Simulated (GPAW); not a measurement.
# Near-edge structure at the O K edge of IrO2 (P4_2/mnm), part 3 of 4

How does the O K edge of IrO2 (P4_2/mnm) move when the bonds are compressed or stretched?

GPAW 26.7.0; X-ray absorption from dipole matrix elements to empty bands, plane-wave PAW PBE.

So far. Step 4 (Spectrum with XCH, O atom 3): The total-energy difference is 538.74 eV. One term is added: -8.91 eV, since the hole is spin-paired here and a spin-polarised one costs that much less in the free atom (computed apart). The photon energy is then 529.83 eV. The functional leaves an error of a few eV in such absolute values. Step 6 (Spectrum with XCH, O atom 3): Against the first run the r.m.s. difference is 17 %. A shift of +0.4 eV leaves 7 %.

### 8. Spectrum with XCH, O atom 3

Shorter bonds are expected to push antibonding states and scattering resonances up, and longer ones down; the cell is scaled to test that.

Changed against the first core-hole run: volume scale from 1 to 0.97.

xas.py

```python
import numpy as np
from ase import Atoms
from ase.parallel import parprint, paropen
from gpaw import GPAW, PW, FermiDirac, Mixer, MixerDif, setup_paths
from gpaw.test import gen
setup_paths.insert(0, '.')
gen('O', name='fch1s', xcname='PBE', corehole=(1, 0, 1), write_xml=True)
from gpaw.mpi import world
world.barrier()

atoms = Atoms('Ir4O8',
    cell=[[4.45959083, 0, 3.12669277],
     [0, 4.45959083, 3.12669277],
     [-4.45959083, 0, 3.12669277]],
    scaled_positions=[[0.25, 0.5, 0.75],
     [0.75, 0.5, 0.25],
     [0, 0, 0],
     [0.5, 0, 0.5],
     [0.5577, 0.1923, 0.75],
     [0.0577, 0.1923, 0.25],
     [0, 0.6923, 0.3077],
     [0.5, 0.6923, 0.8077],
     [0.9423, 0.8077, 0.75],
     [0.4423, 0.8077, 0.25],
     [0, 0.3077, 0.6923],
     [0.5, 0.3077, 0.1923]],
    pbc=True)
atoms.calc = calc = GPAW(legacy_gpaw=True, mode=PW(500, force_complex_dtype=True), xc='PBE', setups={4: 'fch1s'},
    kpts={'size': (5, 5, 5), 'gamma': True}, occupations=FermiDirac(0.1),
    charge=-1, mixer=Mixer(0.1, 5, 50), maxiter=150,
    convergence={'density': 0.0001, 'eigenstates': 1e-6}, txt='scf.txt')
energy = atoms.get_potential_energy() + calc.get_reference_energy()
ef = calc.get_fermi_level()
out = dict(energy=energy, fermi=ef, forces=atoms.get_forces().tolist())
parprint(f'all-electron energy {energy:.4f} eV, Fermi level {ef:.4f} eV')
ev = np.array([[calc.get_eigenvalues(k, s) for k in range(len(calc.get_ibz_k_points()))] for s in range(calc.get_number_of_spins())])
out['homo'], out['lumo'], out['counts'] = ev[ev < ef].max(), ev[ev > ef].min(), sorted(set((ev < ef).sum((0, 2)).tolist()))
out['filled'] = (ev[:, 0] < ef).sum(1).tolist()

from ase.units import Ha
from gpaw.xas import dipole_matrix_elements
nb = int(calc.get_number_of_electrons() / 2) + 97
top, nb = nb, nb + 8 + nb // 12
nscf = calc.fixed_density(kpts={'size': (7, 7, 7), 'gamma': True}, nbands=nb,
    convergence={'bands': top, 'eigenstates': 5e-3}, maxiter=60, txt='nscf.txt')
cell = atoms.cell.array
ops = [cell.T @ U.T @ np.linalg.inv(cell.T) for U in nscf.wfs.kd.symmetry.op_scc]
E = np.arange(-6, 34, 0.1)
fwhm = np.interp(E, [4, 25], [0.9, 3.5])
Y, X, zero, highest = 0, 0, 1e9, 1e9
for spin in range(nscf.get_number_of_spins()):
    wfs = nscf.wfs
    mine = wfs.bd.get_slice()  # this rank's bands
    A = dipole_matrix_elements(wfs.setups[4])
    eps = np.zeros((wfs.kd.nibzkpts, nb))
    d = np.zeros((3, A.shape[1], wfs.kd.nibzkpts, nb), complex)
    for kpt in wfs.kpt_u:
        if kpt.s == spin and 4 in kpt.P_ani:
            eps[kpt.k, mine] = kpt.eps_n * Ha
            d[:, :, kpt.k, mine] = (kpt.weight * wfs.nspins / 2) ** 0.5 * np.inner(A, kpt.P_ani[4])
    world.sum(eps)
    world.sum(d)
    T = np.einsum('amkn,bmkn->abkn', d, d.conj()).real
    T = sum(np.einsum('ai,ijkn,bj->abkn', R, T, R) for R in ops) / len(ops)
    empty = eps > ef
    zero, highest = min(zero, eps[empty].min()), min(highest, eps[:, top - 1].min())
    lines = [(eps, T, empty)] if spin == 0 else lines + [(eps, T, empty)]
for eps, T, empty in lines:
    f = np.einsum('aakn->akn', T).reshape(3, -1)
    x = eps.ravel() - zero
    w = np.interp(x, E, fwhm) / 2.35482
    g = np.exp(-0.5 * ((E[:, None] - x) / w) ** 2) / (w * (2 * np.pi) ** 0.5)
    Y = Y + (f * empty.ravel()) @ g.T
    X = X + (f * ~empty.ravel()) @ g.T
out.update(E=E.round(2).tolist(), xas=Y.tolist(), xes=X.tolist(), zero=zero, valid=highest - zero, nk=len(eps), nb=nb)
for i in range(0, len(E), 10):
    parprint(f'{E[i]:7.2f}', *(f'{v:10.3e}' for v in Y[:, i]))
import json
with paropen('out.json', 'w') as f:
    json.dump(out, f)
```

Run with:

```bash
$ OMP_NUM_THREADS=1 mpirun -n 4 gpaw python xas.py
```

Numbers of over 12 decimals in the logs are rounded to 6 here.

The program printed:

```text
Input parameters:
  charge: -1
  convergence: {density: 0.0001,
                eigenstates: 1e-06}
  kpts: {gamma: True,
         size: (5, 5, 5)}
  maxiter: 150
  mixer: {backend: pulay,
          beta: 0.1,
          method: separate,
          nmaxold: 5,
          weight: 50}
  mode: {ecut: 500.0,
         force_complex_dtype: True,
         name: pw}
  occupations: {fixmagmom: False,
[...]
*p    :    -0.062351
*d    :     0.000000
--------------------------------

Diagonalizing with gridspacing h=0.050

state   all-electron     PAW
-------------------------------
2s:      -1.608483    -1.609927
2p:      -1.062351    -1.068630
*d:                   -0.061610
*f:                   -0.013338
-------------------------------
all-electron energy -1953812.6238 eV, Fermi level 9.6419 eV
[...]
32.00  4.265e-05  4.265e-05  7.669e-05
  33.00  4.955e-05  4.955e-05  7.965e-05
[key lines of the parts left out:]
Converged after 16 iterations.
Dipole moment: (-0.153698, -0.159271, 0.005108) |e|*Ang
Free energy:   -101.294432
Fermi level: 9.64192
```

The job ended after 6 min (4 MPI ranks of Arm Neoverse V1, shared host; peak memory 0.71 GiB).

```csv
E (eV),first run,this run
-2.0,0.00,0.00
-1.0,0.00,0.00
0.0,0.19,0.19
1.0,0.82,0.62
2.0,2.02,1.89
3.0,2.73,2.81
4.0,0.90,1.18
5.0,0.25,0.30
6.0,0.26,0.24
7.0,0.63,0.56
8.0,1.39,1.28
9.0,1.82,1.79
10.0,1.53,1.55
11.0,1.25,1.35
12.0,1.15,1.19
13.0,1.22,1.20
14.0,1.02,1.04
15.0,0.72,0.75
16.0,0.54,0.55
17.0,0.46,0.46
18.0,0.42,0.42
19.0,0.43,0.43
20.0,0.52,0.49
21.0,0.63,0.60
22.0,0.69,0.68
23.0,0.67,0.67
24.0,0.66,0.65
25.0,0.69,0.67
26.0,0.72,0.71
27.0,0.72,0.72
28.0,0.71,0.70
29.0,0.73,0.70
30.0,0.78,0.74
31.0,0.86,0.81
32.0,0.95,0.90
```

Against the first run the r.m.s. difference is 8 %. The highest intensity below 16 eV goes from 2.8 eV (2.84) to 2.9 eV (2.82).

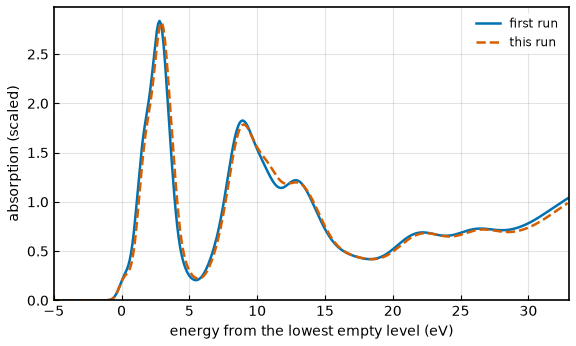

The effect of the change (volume scale from 1 to 0.97).

The photon energy of the zero moves by +0.13 eV.

### 9. Reference energy of the supercell

The cell changes for the next run, so it gets a reference energy of its own.

The cell differs from the one that the last finished run ended in (a 5.446 → 5.557 Å, b 5.446 → 5.557 Å, c 5.446 → 5.557 Å).

scf.py

```python
import numpy as np
from ase import Atoms
from ase.parallel import parprint, paropen
from gpaw import GPAW, PW, FermiDirac, Mixer, MixerDif, setup_paths
from gpaw.test import gen
setup_paths.insert(0, '.')
gen('O', name='nch1s', xcname='PBE', corehole=(1, 0, 0), write_xml=True)
from gpaw.mpi import world
world.barrier()

atoms = Atoms('Ir4O8',
    cell=[[4.54970785, 0, 3.1898753],
     [0, 4.54970785, 3.1898753],
     [-4.54970785, 0, 3.1898753]],
    scaled_positions=[[0.25, 0.5, 0.75],
     [0.75, 0.5, 0.25],
     [0, 0, 0],
     [0.5, 0, 0.5],
     [0.5577, 0.1923, 0.75],
     [0.0577, 0.1923, 0.25],
     [0, 0.6923, 0.3077],
     [0.5, 0.6923, 0.8077],
     [0.9423, 0.8077, 0.75],
     [0.4423, 0.8077, 0.25],
     [0, 0.3077, 0.6923],
     [0.5, 0.3077, 0.1923]],
    pbc=True)
atoms.calc = calc = GPAW(legacy_gpaw=True, mode=PW(500, force_complex_dtype=True), xc='PBE', setups={4: 'nch1s'},
    kpts={'size': (5, 5, 5), 'gamma': True}, occupations=FermiDirac(0.1),
    charge=0, mixer=Mixer(0.1, 5, 50), maxiter=150,
    convergence={'density': 0.0001, 'eigenstates': 1e-6}, txt='scf.txt')
energy = atoms.get_potential_energy() + calc.get_reference_energy()
ef = calc.get_fermi_level()
out = dict(energy=energy, fermi=ef, forces=atoms.get_forces().tolist())
parprint(f'all-electron energy {energy:.4f} eV, Fermi level {ef:.4f} eV')
ev = np.array([[calc.get_eigenvalues(k, s) for k in range(len(calc.get_ibz_k_points()))] for s in range(calc.get_number_of_spins())])
out['homo'], out['lumo'], out['counts'] = ev[ev < ef].max(), ev[ev > ef].min(), sorted(set((ev < ef).sum((0, 2)).tolist()))
out['filled'] = (ev[:, 0] < ef).sum(1).tolist()
import json
with paropen('out.json', 'w') as f:
    json.dump(out, f)
```

Run with:

```bash
$ OMP_NUM_THREADS=1 mpirun -n 4 gpaw python scf.py
```

The program printed:

```text
Input parameters:
  convergence: {density: 0.0001,
                eigenstates: 1e-06}
  kpts: {gamma: True,
         size: (5, 5, 5)}
  maxiter: 150
  mixer: {backend: pulay,
          beta: 0.1,
          method: separate,
          nmaxold: 5,
          weight: 50}
  mode: {ecut: 500.0,
         force_complex_dtype: True,
         name: pw}
  occupations: {fixmagmom: False,
                name: fermi-dirac,
[...]
2s(2) :    -0.880545     1.081993
*s    :     0.119455
2p(4) :    -0.331818     0.878848
*p    :     0.668182
*d    :     0.000000
--------------------------------

Diagonalizing with gridspacing h=0.050

state   all-electron     PAW
-------------------------------
2s:      -0.880545    -0.881653
2p:      -0.331818    -0.335594
*d:                    0.049820
*f:                    0.077145
-------------------------------
all-electron energy -1954351.7293 eV, Fermi level 8.3732 eV
[key lines of the parts left out:]
Converged after 11 iterations.
Dipole moment: (-0.000000, -0.000000, -0.000000) |e|*Ang
Free energy:    -85.617199
Fermi level: 8.37319
```

Run time: 60 s. Hardware: 4 MPI ranks; peak memory 0.3 GiB; 4 min of CPU time.

Reference energy: -1954351.729 eV with the cores included.

### 10. Spectrum with XCH, O atom 3

Shorter bonds are expected to push antibonding states and scattering resonances up, and longer ones down; the cell is scaled to test that.

Changed against the first core-hole run: volume scale from 1 to 1.03.

xas.py: that of step 8 with these lines changed.

```diff
@@ -11,5 +11,5 @@
 atoms = Atoms('Ir4O8',
-    cell=[[4.45959083, 0, 3.12669277],
-     [0, 4.45959083, 3.12669277],
-     [-4.45959083, 0, 3.12669277]],
+    cell=[[4.54970785, 0, 3.1898753],
+     [0, 4.54970785, 3.1898753],
+     [-4.54970785, 0, 3.1898753]],
     scaled_positions=[[0.25, 0.5, 0.75],
@@ -41,3 +41,3 @@
 from gpaw.xas import dipole_matrix_elements
-nb = int(calc.get_number_of_electrons() / 2) + 97
+nb = int(calc.get_number_of_electrons() / 2) + 102
 top, nb = nb, nb + 8 + nb // 12
```

Run with:

```bash
$ OMP_NUM_THREADS=1 mpirun -n 4 gpaw python xas.py
```

The program printed:

```text
Input parameters:
  charge: -1
  convergence: {density: 0.0001,
                eigenstates: 1e-06}
  kpts: {gamma: True,
         size: (5, 5, 5)}
  maxiter: 150
  mixer: {backend: pulay,
          beta: 0.1,
          method: separate,
          nmaxold: 5,
          weight: 50}
  mode: {ecut: 500.0,
         force_complex_dtype: True,
         name: pw}
  occupations: {fixmagmom: False,
[...]
*p    :    -0.062351
*d    :     0.000000
--------------------------------

Diagonalizing with gridspacing h=0.050

state   all-electron     PAW
-------------------------------
2s:      -1.608483    -1.609927
2p:      -1.062351    -1.068630
*d:                   -0.061610
*f:                   -0.013338
-------------------------------
all-electron energy -1953813.1172 eV, Fermi level 8.5806 eV
[...]
32.00  5.068e-05  5.068e-05  7.626e-05
  33.00  6.108e-05  6.108e-05  7.087e-05
[key lines of the parts left out:]
Converged after 16 iterations.
Dipole moment: (-0.153799, -0.159012, 0.005957) |e|*Ang
Free energy:   -101.795903
Fermi level: 8.58055
```

Run time: 6.2 min. Hardware: 4 MPI ranks; peak memory 0.74 GiB.

| E (eV) | first run | this run |
| --- | --- | --- |
| -2.0 | 0.00 | 0.00 |
| -1.0 | 0.00 | 0.00 |
| 0.0 | 0.19 | 0.20 |
| 1.0 | 0.82 | 1.03 |
| 2.0 | 2.02 | 2.15 |
| 3.0 | 2.73 | 2.56 |
| 4.0 | 0.90 | 0.69 |
| 5.0 | 0.25 | 0.21 |
| 6.0 | 0.26 | 0.29 |
| 7.0 | 0.63 | 0.71 |
| 8.0 | 1.39 | 1.50 |
| 9.0 | 1.82 | 1.83 |
| 10.0 | 1.53 | 1.48 |
| 11.0 | 1.25 | 1.14 |
| 12.0 | 1.15 | 1.15 |
| 13.0 | 1.22 | 1.23 |
| 14.0 | 1.02 | 0.99 |
| 15.0 | 0.72 | 0.70 |
| 16.0 | 0.54 | 0.53 |
| 17.0 | 0.46 | 0.45 |
| 18.0 | 0.42 | 0.42 |
| 19.0 | 0.43 | 0.44 |
| 20.0 | 0.52 | 0.54 |
| 21.0 | 0.63 | 0.66 |
| 22.0 | 0.69 | 0.70 |
| 23.0 | 0.67 | 0.67 |
| 24.0 | 0.66 | 0.67 |
| 25.0 | 0.69 | 0.71 |
| 26.0 | 0.72 | 0.74 |
| 27.0 | 0.72 | 0.73 |
| 28.0 | 0.71 | 0.73 |
| 29.0 | 0.73 | 0.76 |
| 30.0 | 0.78 | 0.83 |
| 31.0 | 0.86 | 0.91 |
| 32.0 | 0.95 | 1.00 |

Against the first run the r.m.s. difference is 8 %. The highest intensity below 16 eV goes from 2.8 eV (2.84) to 2.7 eV (2.85).

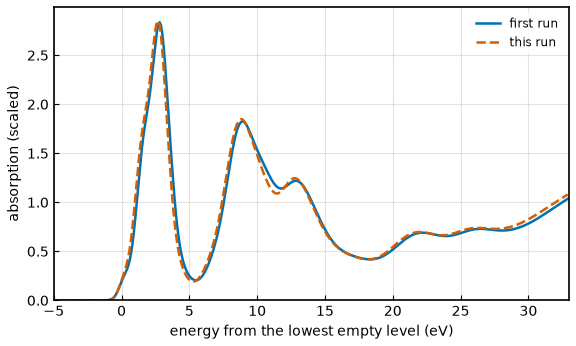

The effect of the change (volume scale from 1 to 1.03).

The photon energy of the zero moves by -0.13 eV.

### 11. Supercell without a hole, the energy reference

The cell changes for the next run, so it gets a reference energy of its own.

The cell differs from the one that the last finished run ended in (a 5.557 → 5.610 Å, b 5.557 → 5.610 Å, c 5.557 → 5.610 Å).

scf.py: that of step 9 with these lines changed.

```diff
@@ -11,5 +11,5 @@
 atoms = Atoms('Ir4O8',
-    cell=[[4.54970785, 0, 3.1898753],
-     [0, 4.54970785, 3.1898753],
-     [-4.54970785, 0, 3.1898753]],
+    cell=[[4.59345773, 0, 3.22054906],
+     [0, 4.59345773, 3.22054906],
+     [-4.59345773, 0, 3.22054906]],
     scaled_positions=[[0.25, 0.5, 0.75],
```

Run with:

```bash
$ OMP_NUM_THREADS=1 mpirun -n 4 gpaw python scf.py
```

The program printed:

```text
Input parameters:
  convergence: {density: 0.0001,
                eigenstates: 1e-06}
  kpts: {gamma: True,
         size: (5, 5, 5)}
  maxiter: 150
  mixer: {backend: pulay,
          beta: 0.1,
          method: separate,
          nmaxold: 5,
          weight: 50}
  mode: {ecut: 500.0,
         force_complex_dtype: True,
         name: pw}
  occupations: {fixmagmom: False,
                name: fermi-dirac,
[...]
2s(2) :    -0.880545     1.081993
*s    :     0.119455
2p(4) :    -0.331818     0.878848
*p    :     0.668182
*d    :     0.000000
--------------------------------

Diagonalizing with gridspacing h=0.050

state   all-electron     PAW
-------------------------------
2s:      -0.880545    -0.881653
2p:      -0.331818    -0.335594
*d:                    0.049820
*f:                    0.077145
-------------------------------
all-electron energy -1954351.5518 eV, Fermi level 7.8922 eV
[key lines of the parts left out:]
Converged after 11 iterations.
Dipole moment: (-0.000000, 0.000000, -0.000000) |e|*Ang
Free energy:    -85.443896
Fermi level: 7.89223
```

Wall time 60 s (4 MPI ranks); peak memory 0.3 GiB.

Reference energy: -1954351.552 eV with the cores included.

(Continued in part 4 of 4.)

[Banner, clock and machine lines of the logs are left out without a mark of their own.]

[Logs are printed without paths, hosts, clocks, repeated set-up lines and the standing remarks that a program may print on its own settings, such as how far it seeks lower states.]

[Hosts, paths, dates, database ids (printed as entryN), source tags and the programs' standing remarks are cut or masked in the printed files.]

[Lists of maxima count a maximum above −3 eV only where it reaches 4 % of the highest in the window and stands out from its surroundings by 2 % of it (1.5 % where it reaches 55 %); shoulders and weaker maxima are passed over, and of the rest the first, up to two pre-edge ones and the few strongest are named.]
